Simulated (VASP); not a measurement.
**Geometry relaxation of CoSi₂ (part 1 of 2)**

- system: CoSi₂ (Fm-3m, 3 atoms in the cell)
- method: Kohn-Sham DFT of a periodic cell, r2SCAN with rVV10, VASP PAW PBE potentials, recommended, spin-polarised (VASP 6.6.1)

The structure derives from a Materials Project entry.

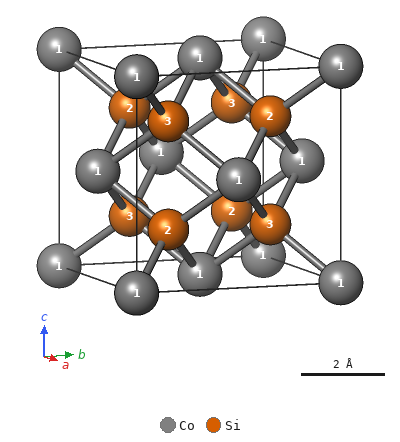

Fig. 1: The structure as given in the input (ball-and-stick view of the cell 4 times as large as that of the calculation, set on its symmetry axes, seen slightly off an axis; atoms are numbered from 1 in the order of the input). Near neighbours in the crystal (not all of them lie inside the picture): Co has 8 Si at 2.30 Å; Si has 4 Co at 2.30 Å.

Key numbers

| quantity | value |
| --- | --- |
| outcome | converged |
| space group (tolerance 0.01 Å) | Fm-3m (225) |
| electrons treated | 17 |
| free energy | −31.7158 eV |
| Fermi energy | 10.376 eV |
| gap on the k-point mesh | none (metallic) |
| net moment of the cell | 0.00 μB |
| pressure | 0.02 GPa |
| final volume | 37.36 Å³ |
| largest force (length of the vector) at the end | under 0.001 eV/Å |
| final cell | a = 3.752 Å, b = 3.752 Å, c = 3.752 Å, α = 60.00°, β = 60.00°, γ = 60.00° |
| hardware | 1 thread of Intel Xeon (Sapphire Rapids), 64 GiB of memory available, shared host |
| wall time | 17 min |
| peak memory | 0.39 GiB |

INCAR
```
SYSTEM = CoSi2
PREC = Accurate
ENCUT = 600
EDIFF = 1E-7
ISMEAR = 0
SIGMA = 0.1
LREAL = .False.
LASPH = .True.
NELM = 120
ALGO = Normal
ISIF = 3
LWAVE = .False.
LCHARG = .False.
ISPIN = 2
MAGMOM = 2 0 0
LORBIT = 11
LMAXMIX = 4
METAGGA = R2SCAN
LMIXTAU = .True.
LUSE_VDW = .True.
IVDW_NL = 2
BPARAM = 11.95
CPARAM = 0.0093
IBRION = 2
NSW = 90
EDIFFG = -0.005
```

KPOINTS
```
regular mesh
0
Gamma
  14 14 14
  0 0 0
```

POSCAR
```
CoSi2
1.0
    0.0000000000      2.6564198400      2.6564198400
    2.6564198400      0.0000000000      2.6564198400
    2.6564198400      2.6564198400      0.0000000000
Co Si
1 2
Direct
    0.0000000000      0.0000000000      0.0000000000
    0.7500000000      0.7500000000      0.7500000000
    0.2500000000      0.2500000000      0.2500000000
```

Launch command:
```bash
cat potpaw_PBE.64/Co/POTCAR potpaw_PBE.64/Si/POTCAR > POTCAR
mpirun -np 1 vasp_std > vasp.out
```

OSZICAR
```
N       E                     dE             d eps       ncg     rms          rms(c)
DAV:   1     0.634299191961E+02    0.63430E+02   -0.80281E+03  5416   0.146E+03
DAV:   2    -0.303725554802E+02   -0.93802E+02   -0.87080E+02  5573   0.265E+02
DAV:   3    -0.349552071550E+02   -0.45827E+01   -0.44135E+01  6944   0.672E+01
DAV:   4    -0.350527881485E+02   -0.97581E-01   -0.97278E-01  6510   0.894E+00
DAV:   5    -0.350558626922E+02   -0.30745E-02   -0.30740E-02  7319   0.171E+00    0.179E+01
DAV:   6    -0.377755672094E+02   -0.27197E+01   -0.43718E+01  6197   0.152E+02    0.211E+01
DAV:   7    -0.316538295420E+02    0.61217E+01   -0.16317E+01  6874   0.108E+02    0.492E+00
DAV:   8    -0.317412111781E+02   -0.87382E-01   -0.17230E+00  8123   0.177E+01    0.341E+00
DAV:   9    -0.317037255657E+02    0.37486E-01   -0.27694E-01  6641   0.108E+01    0.110E+00
DAV:  10    -0.317141522422E+02   -0.10427E-01   -0.12055E-02  7379   0.143E+00    0.650E-01
DAV:  11    -0.317157374445E+02   -0.15852E-02   -0.48882E-03  7866   0.124E+00    0.266E-01
DAV:  12    -0.317154754021E+02    0.26204E-03   -0.11459E-03  7663   0.545E-01    0.941E-02
DAV:  13    -0.317155195609E+02   -0.44159E-04   -0.11190E-04  8050   0.151E-01    0.506E-02
DAV:  14    -0.317154910817E+02    0.28479E-04   -0.16505E-05  7186   0.712E-02    0.898E-03
DAV:  15    -0.317154905859E+02    0.49575E-06   -0.35143E-06  7502   0.300E-02    0.475E-03
DAV:  16    -0.317154911425E+02   -0.55652E-06   -0.59920E-07  6319   0.136E-02    0.221E-03
DAV:  17    -0.317154909833E+02    0.15917E-06   -0.58126E-08  3524   0.410E-03    0.106E-03
DAV:  18    -0.317154911368E+02   -0.15354E-06   -0.24738E-08  3204   0.262E-03    0.208E-04
DAV:  19    -0.317154911064E+02    0.30486E-07   -0.68290E-09  3099   0.901E-04
   1 F= -.31715491E+02 E0= -.31713080E+02  d E =-.317155E+02  mag=    -0.0000
       N       E                     dE             d eps       ncg     rms          rms(c)
DAV:   1    -0.317266615075E+02   -0.11170E-01   -0.12594E-01  6059   0.716E+00    0.100E+00
DAV:   2    -0.317529783675E+02   -0.26317E-01   -0.26601E-01  6819   0.118E+01    0.154E+00
DAV:   3    -0.317155215339E+02    0.37457E-01   -0.12571E-01  6713   0.829E+00    0.163E-01
DAV:   4    -0.317154304925E+02    0.91041E-04   -0.27218E-03  5998   0.370E-01    0.827E-02
DAV:   5    -0.317153545760E+02    0.75917E-04   -0.19986E-04  7353   0.318E-01    0.214E-02
DAV:   6    -0.317153428373E+02    0.11739E-04   -0.21222E-05  6431   0.435E-02    0.790E-03
DAV:   7    -0.317153551359E+02   -0.12299E-04   -0.55056E-06  6607   0.406E-02    0.450E-03
DAV:   8    -0.317153506902E+02    0.44457E-05   -0.16018E-06  7002   0.243E-02    0.180E-03
DAV:   9    -0.317153544289E+02   -0.37386E-05   -0.40275E-07  5898   0.747E-03    0.158E-03
DAV:  10    -0.317153531967E+02    0.12322E-05   -0.15901E-07  3684   0.908E-03    0.171E-04
DAV:  11    -0.317153534928E+02   -0.29610E-06   -0.19728E-08  2914   0.180E-03    0.741E-05
DAV:  12    -0.317153536750E+02   -0.18223E-06   -0.26438E-09  2924   0.532E-04    0.359E-05
DAV:  13    -0.317153534289E+02    0.24610E-06   -0.11144E-09  2884   0.462E-04    0.255E-05
DAV:  14    -0.317153535367E+02   -0.10777E-06   -0.29584E-10  2859   0.236E-04    0.115E-05
DAV:  15    -0.317153535141E+02    0.22641E-07   -0.10758E-10  2839   0.141E-04
   2 F= -.31715354E+02 E0= -.31712954E+02  d E =0.137592E-03  mag=     0.0000
       N       E                     dE             d eps       ncg     rms          rms(c)
DAV:   1    -0.317191481626E+02   -0.37946E-02   -0.37457E-02  6028   0.391E+00    0.541E-01
DAV:   2    -0.317270145511E+02   -0.78664E-02   -0.80026E-02  6931   0.645E+00    0.853E-01
DAV:   3    -0.317158410084E+02    0.11174E-01   -0.37181E-02  6803   0.443E+00    0.936E-02
DAV:   4    -0.317157928226E+02    0.48186E-04   -0.68906E-04  5838   0.196E-01    0.417E-02
DAV:   5    -0.317157704629E+02    0.22360E-04   -0.60881E-05  7378   0.178E-01    0.101E-02
DAV:   6    -0.317157728027E+02   -0.23398E-05   -0.91310E-06  6535   0.508E-02    0.776E-03
DAV:   7    -0.317157725318E+02    0.27093E-06   -0.52084E-06  6220   0.498E-02    0.212E-03
DAV:   8    -0.317157738434E+02   -0.13116E-05   -0.45409E-07  6383   0.116E-02    0.103E-03
DAV:   9    -0.317157732885E+02    0.55493E-06   -0.89266E-08  3189   0.563E-03    0.115E-03
DAV:  10    -0.317157734596E+02   -0.17116E-06   -0.91781E-08  2959   0.722E-03    0.103E-04
DAV:  11    -0.317157733364E+02    0.12327E-06   -0.83385E-09  2849   0.947E-04    0.978E-05
DAV:  12    -0.317157732857E+02    0.50688E-07   -0.12668E-09  2829   0.379E-04
   3 F= -.31715773E+02 E0= -.31713368E+02  d E =-.282179E-03  mag=     0.0000
```

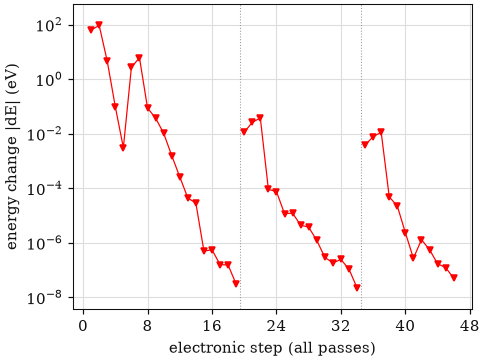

Fig. 2: Convergence of the self-consistent field: energy change |dE| against the electronic step. Each stretch between dotted lines is the SCF of one geometry step of a relaxation. The 3 ionic steps take 12 to 19 electronic steps each. The density is held fixed in the first few steps, and dE rises again when its update begins.

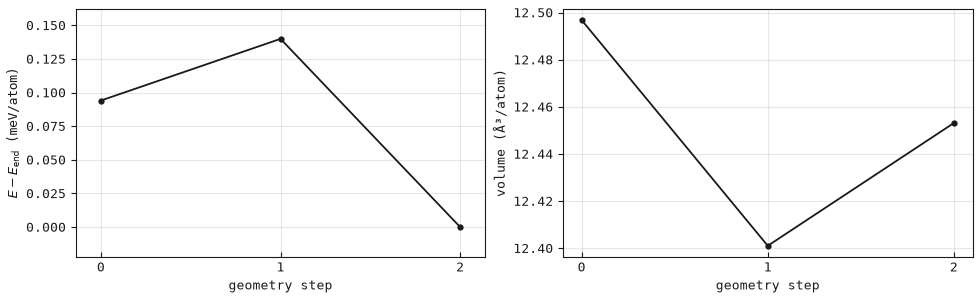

Fig. 3: Progress of the relaxation, step by step (steps are counted from 0). After 2 geometry steps the energy has fallen by 0.1 meV per atom. All forces vanish by symmetry, so only the cell relaxes. No atom moves by more than 0.005 Å relative to the cell. The volume changes by −0.3 %, with a = b = c 5.313 → 5.307 Å (−0.1 %). The space group stays Fm-3m (No. 225).

Parts of OUTCAR
```
SYSTEM = CoSi2
   PREC = Accurate
   ENCUT = 600
   EDIFF = 1E-7
   ISMEAR = 0
   LREAL = .False.
   LASPH = .True.
   NELM = 120
   ISIF = 3
   ISPIN = 2
   LORBIT = 11
   METAGGA = R2SCAN
   IVDW_NL = 2
   BPARAM = 11.95
   IBRION = 2
   NSW = 90
   EDIFFG = -0.005

 ion  position               nearest neighbor table
   1  0.000  0.000  0.000-   2 2.30   2 2.30   2 2.30   2 2.30   3 2.30   3 2.30   3 2.30   3 2.30

   2  0.750  0.750  0.750-   1 2.30   1 2.30   1 2.30   1 2.30   3 2.66   3 2.66   3 2.66   3 2.66
                             3 2.66   3 2.66
   3  0.250  0.250  0.250-   1 2.30   1 2.30   1 2.30   1 2.30   2 2.66   2 2.66   2 2.66   2 2.66
                             2 2.66   2 2.66

  LATTYP: Found a face centered cubic cell.
 ALAT       =     5.3128396800

  Lattice vectors:

 A1 = (   0.0000000000,   2.6564198400,   2.6564198400)
 A2 = (   2.6564198400,   0.0000000000,   2.6564198400)
 A3 = (   2.6564198400,   2.6564198400,   0.0000000000)

Analysis of symmetry for initial positions (statically):
=====================================================================
 Subroutine PRICEL returns:
 Original cell was already a primitive cell.

 Routine SETGRP: Setting up the symmetry group for a
 face centered cubic supercell.

 Subroutine GETGRP returns: Found 48 space group operations
 (whereof 48 operations were pure point group operations)
 out of a pool of 48 trial point group operations.

The static configuration has the point symmetry O_h .

Analysis of symmetry for dynamics (positions and initial velocities):
=====================================================================
 Subroutine PRICEL returns:
 Original cell was already a primitive cell.

 Routine SETGRP: Setting up the symmetry group for a
 face centered cubic supercell.

 Subroutine GETGRP returns: Found 48 space group operations
 (whereof 48 operations were pure point group operations)
 out of a pool of 48 trial point group operations.

The dynamic configuration has the point symmetry O_h .

Analysis of structural, dynamic, and magnetic symmetry:
=====================================================================
 Subroutine PRICEL returns:
 Original cell was already a primitive cell.

 Routine SETGRP: Setting up the symmetry group for a
 face centered cubic supercell.

 Subroutine GETGRP returns: Found 48 space group operations
 (whereof 48 operations were pure point group operations)
 out of a pool of 48 trial point group operations.

The overall configuration has the point symmetry O_h .

 Subroutine INISYM returns: Found 48 space group operations
 (whereof 48 operations are pure point group operations),
 and found     1 'primitive' translations

----------------------------------------------------------------------------------------

                                     Primitive cell

  volume of cell :      37.4904

  direct lattice vectors                    reciprocal lattice vectors
     0.000000000  2.656419840  2.656419840    -0.188223259  0.188223259  0.188223259
     2.656419840  0.000000000  2.656419840     0.188223259 -0.188223259  0.188223259
     2.656419840  2.656419840  0.000000000     0.188223259  0.188223259 -0.188223259

  length of vectors
     3.756744965  3.756744965  3.756744965     0.326012248  0.326012248  0.326012248

  position of ions in fractional coordinates (direct lattice)
     0.000000000  0.000000000  0.000000000
     0.750000000  0.750000000  0.750000000
     0.250000000  0.250000000  0.250000000

  ion indices of the primitive-cell ions
   primitive index   ion index
                 1           1
                 2           2
                 3           3

----------------------------------------------------------------------------------------

 KPOINTS: regular mesh

Automatic generation of k-mesh.
 Grid dimensions read from file:
 generate k-points for:   14   14   14

 Generating k-lattice:

  Cartesian coordinates                     Fractional coordinates (reciprocal lattice)
    -0.013444519  0.013444519  0.013444519     0.071428571  0.000000000  0.000000000
     0.013444519 -0.013444519  0.013444519     0.000000000  0.071428571  0.000000000
     0.013444519  0.013444519 -0.013444519     0.000000000  0.000000000  0.071428571

  Length of vectors
     0.023286589  0.023286589  0.023286589

  Shift w.r.t. Gamma in fractional coordinates (k-lattice)
     0.000000000  0.000000000  0.000000000

 Subroutine IBZKPT returns following result:
 ===========================================

 Found    104 irreducible k-points:

 Following reciprocal coordinates:
            Coordinates               Weight
  0.000000  0.000000  0.000000      1.000000
  0.071429  0.000000  0.000000      8.000000
  0.142857  0.000000  0.000000      8.000000
  0.214286  0.000000  0.000000      8.000000
  0.285714  0.000000  0.000000      8.000000
  0.357143  0.000000  0.000000      8.000000
  0.428571  0.000000  0.000000      8.000000
  0.500000  0.000000  0.000000      4.000000
  0.071429  0.071429  0.000000      6.000000
  0.142857  0.071429  0.000000     24.000000
  0.214286  0.071429  0.000000     24.000000
  0.285714  0.071429  0.000000     24.000000
  0.357143  0.071429  0.000000     24.000000
  0.428571  0.071429  0.000000     24.000000
  0.500000  0.071429  0.000000     24.000000
 -0.428571  0.071429  0.000000     24.000000
 -0.357143  0.071429  0.000000     24.000000
 -0.285714  0.071429  0.000000     24.000000
 -0.214286  0.071429  0.000000     24.000000
 -0.142857  0.071429  0.000000     24.000000
 -0.071429  0.071429  0.000000     12.000000
  0.142857  0.142857  0.000000      6.000000
  0.214286  0.142857  0.000000     24.000000
  0.285714  0.142857  0.000000     24.000000
 [... further k-points ...]
   k-points           NKPTS =    104   k-points in BZ     NKDIM =    104   number of bands    NBANDS=     13
   number of dos      NEDOS =    301   number of ions     NIONS =      3
   total plane-waves  NPLWV =  27000
   dimension x,y,z NGX =    30 NGY =   30 NGZ =   30
   dimension x,y,z NGXF=    60 NGYF=   60 NGZF=   60
   ions per type =               1   2
   NGX,Y,Z   is equivalent  to a cutoff of  13.28, 13.28, 13.28 a.u.
   NGXF,Y,Z  is equivalent  to a cutoff of  26.55, 26.55, 26.55 a.u.
 SYSTEM =  CoSi2
   PREC   = accura    normal or accurate (medium, high low for compatibility)
   ISTART =      0    job   : 0-new  1-cont  2-samecut
   ICHARG =      2    charge: 1-file 2-atom 10-const
   ISPIN  =      2    spin polarized calculation?
   LNONCOLLINEAR =      F non collinear calculations
   LSORBIT =      F    spin-orbit coupling
   LASPH  =      T    aspherical Exc in radial PAW
   ENCUT  =  600.0 eV  44.10 Ry    6.64 a.u.   7.50  7.50  7.50*2*pi/ulx,y,z
   NELM   =    120;   NELMIN=  2; NELMDL= -5     # of ELM steps
   EDIFF  = 0.1E-06   stopping-criterion for ELM
   LREAL  =      F    real-space projection
   EDIFFG = -.5E-02   stopping-criterion for IOM
   NSW    =     90    number of steps for IOM
   IBRION =      2    ionic relax: 0-MD 1-quasi-New 2-CG
   NFREE  =      1    steps in history (QN), initial steepest desc. (CG)
   ISIF   =      3    stress and relaxation
   ISYM   =      2    0-nonsym 1-usesym 2-fastsym
   POTIM  = 0.5000    time-step for ionic-motion
   TEBEG  =    0.0;   TEEND  =   0.0 temperature during run
   PSTRESS=    0.0 pullay stress
   NELECT =      17.0000    total number of electrons
   NUPDOWN=      -1.0000    fix difference up-down
   EMIN   =  10.00;   EMAX   =-10.00  energy-range for DOS
   EFERMI =   0.00;   METHOD = LEGACY
   ISMEAR =     0;   SIGMA  =   0.10  broadening in eV -4-tet -1-fermi 0-gaus
   EFERMI_NEDOS =   21; number of points for ismear=-14 and -15
   IALGO  =     38    algorithm
   IMIX   =      4    mixing-type and parameters
     AMIX     =   0.40;   BMIX     =  1.00
     AMIX_MAG =   1.60;   BMIX_MAG =  1.00
  volume/ion in A,a.u.               =      12.50        84.33
  Fermi-wavevector in a.u.,A,eV,Ry     =   1.257721  2.376749 21.522552  1.581863
  Thomas-Fermi vector in A             =   2.391366
   LORBIT       =     11    0 simple, 1 ext, 2 COOP (PROOUT), +10 PAW based schemes
   METAGGA = R2SCAN    functional components
   LHFCALC =     F    Hartree Fock is set to
   AEXX    =    0.0000 exact exchange contribution
   IVDW_NL    =     2    kernel type
   BPARAM     =11.9500
   IVDW    =     0    specifies the selected vdW correction
   LEPSILON=     F    determine dielectric tensor
   LRPA    =     F    only Hartree local field effects (RPA)
 conjugate gradient relaxation of ions
 spin polarized calculation
 Gauss-broadening in eV      SIGMA  =   0.10
  energy-cutoff  :      600.00
  volume of cell :       37.49
 maximum number of plane-waves:      1268
   NGX = 15   NGY = 15   NGZ = 15

--------------------------------------- Ionic step        1  -------------------------------------------

 number of electron      17.0000001 magnetization      -0.0000922

 number of electron      17.0000001 magnetization       0.0000093
```
